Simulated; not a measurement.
# AsH₃ (singlet): trial inputs and their diagnosis at distance As1–H4 = 2.095 Å

3 inputs are run for AsH₃ (singlet) as typed; the log has to tell whether the result can be used and what must change.

Method: the settings change from run to run; program: unnamed code, Gaussian basis.

20 further runs of the same task are left out: 15 that didn't finish, 5 set aside as unsound or not needed.

## 1. The system

The geometry derives from a PBE0/def2-TZVP stationary point (not a proven minimum). One bond is set to the value named and the two fragments are kept rigid. No spin-orbit coupling is included. The filled d shell of As may be among the frozen orbitals whatever the setting's name suggests; the logs give the count.

4 atoms, charge 0, spin multiplicity 1.

Atoms are counted from 1 here; the program's logs count them from 0.

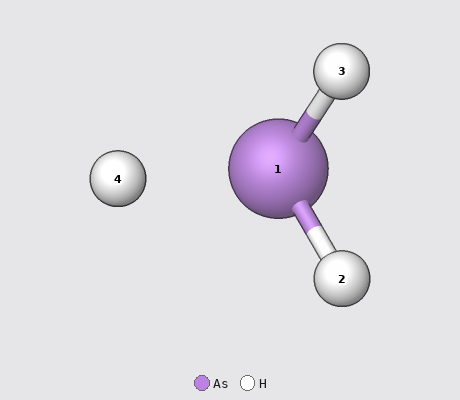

The geometry (arsenic purple, hydrogen white); atoms are numbered from 1 in the order of the file.

Geometry (Å):

```mol
AsH3
  3D, bonds by distance, orders not assigned

  4  2  0  0  0  0  0  0  0  0999 V2000
    0.0032    0.0054   -0.0370 As  0  0
    1.2623    0.0194    0.8174 H   0  0
   -0.6458    1.0922    0.8075 H   0  0
   -0.8559   -1.5120    1.1242 H   0  0
  1  2  8  0
  1  3  8  0
M  END
```

## 2. Input 1

in.yaml reads:

```yaml
crystal:
  periodic: [false, false, false]
  atoms:
    - {symbol: As, position_ang: [0.003221, 0.005387, -0.036985]}
    - {symbol: H, position_ang: [1.262334, 0.019362, 0.817398]}
    - {symbol: H, position_ang: [-0.645817, 1.092189, 0.807492]}
    - {symbol: H, position_ang: [-0.855933, -1.511998, 1.124231]}
basis:
  gaussian: {orbitals: 6-31G}
correlation: {active_space: {ras: {orbitals: [9, 0, 17], electrons: 19, max_holes: 2, max_particles: 2}, fixed_orbitals: true}}
```

Started as:

```
$ dft run in.yaml --threads 1 --pin off --events-out ev --progress --plain --max-ram 2393MiB
```

The log of the run:

```text
Functional definition: HF
  name "HF"
  cite "Fock, Z. Phys. 61, 126 (1930) doi:10.1007/BF01340294"
  parent pbe
  exchange = exact_x
  correlation = 0
351 factors; integrals over basis functions are off by at most 2.9e-4 eV
mean field evaluation 1: about -60830.8050 eV, gradient 7.3e0 eV
mean field evaluation 2: about -60830.8391 eV, gradient 7.4e0 eV
mean field evaluation 4: about -60831.1432 eV, gradient 4.5e-1 eV
mean field evaluation 8: about -60831.1446 eV, gradient 3.5e-4 eV
mean field -60831.14461474 eV, -2235.5033317609 hartree, gradient 1.3e-6 eV, S^2 0.000000; 0 other end points of the search recorded, 0 dependent functions left out
reference -60831.14461474 eV, -2235.5033317609 hartree; 18, 18 occupied and 17, 17 virtual orbitals, 351 factors
Error: 19 electrons in 26 orbitals form no window around the highest filled level of the reference
```

Wall time 0.24 s (1 thread of Arm Neoverse V2, shared host).

Diagnosis: The run stopped with an error. The electron count of the restricted space is wrong. Fix: count the correlated electrons again.

## 3. Input 2

in.yaml reads:

```yaml
crystal:
  periodic: [false, false, false]
  atoms:
    - {symbol: As, position_ang: [0.003221, 0.005387, -0.036985]}
    - {symbol: H, position_ang: [1.262334, 0.019362, 0.817398]}
    - {symbol: H, position_ang: [-0.645817, 1.092189, 0.807492]}
    - {symbol: H, position_ang: [-0.855933, -1.511998, 1.124231]}
basis:
  gaussian: {orbitals: 6-31G}
correlation: {method: fic_mrcisd_q, electrons: outside_noble_gas, active_space: {window: {electrons: 2, orbitals: 2}}}
scf: {lower_state_search: light}
magnetization: {spin_polarized: true, initial_magnetization: 0}
```

Launched as before.

The log of the run:

```text
Error: invalid value for `correlation.active_space`: it starts from restricted Hartree–Fock orbitals; set hamiltonian.xc: hf without magnetization.spin_polarized
```

Run time: 0.03 s. Hardware: 1 thread of Arm Neoverse V2, shared host.

Diagnosis: The run was refused. An active space is asked on unrestricted orbitals. To mend it, drop spin_polarized: true.

## 4. Input 3

in.yaml reads:

```yaml
crystal:
  periodic: [false, false, false]
  atoms:
    - {symbol: As, position_ang: [0.003221, 0.005387, -0.036985]}
    - {symbol: H, position_ang: [1.262334, 0.019362, 0.817398]}
    - {symbol: H, position_ang: [-0.645817, 1.092189, 0.807492]}
    - {symbol: H, position_ang: [-0.855933, -1.511998, 1.124231]}
basis:
  gaussian: {orbitals: cc-pVDZ}
hamiltonian: {xc: r2scan}
correlation: {method: sc_nevpt2, electrons: all, active_space: {window: {electrons: 2, orbitals: 2}}}
```

Launched as before.

The log of the run:

```text
Error: invalid value for `correlation.active_space`: it starts from restricted Hartree–Fock orbitals; set hamiltonian.xc: hf without magnetization.spin_polarized
```

Wall time 0.03 s (1 thread of Arm Neoverse V2, shared host).

Diagnosis: The run was refused. An active space is asked on a functional's orbitals. To mend it, start from Hartree-Fock.

## 5. Summary

```csv
input,level,ended,cause,time
1,CISD/6-31G,stopped by an error,the electron count of the restricted space is wrong,0.24 s
2,"MRCISD+Q(2,2)/6-31G",refused,an active space is asked on unrestricted orbitals,0.03 s
3,"NEVPT2(2,2)/cc-pVDZ",refused,an active space is asked on a functional's orbitals,0.03 s
```

1 stopped by an error, 2 refused.
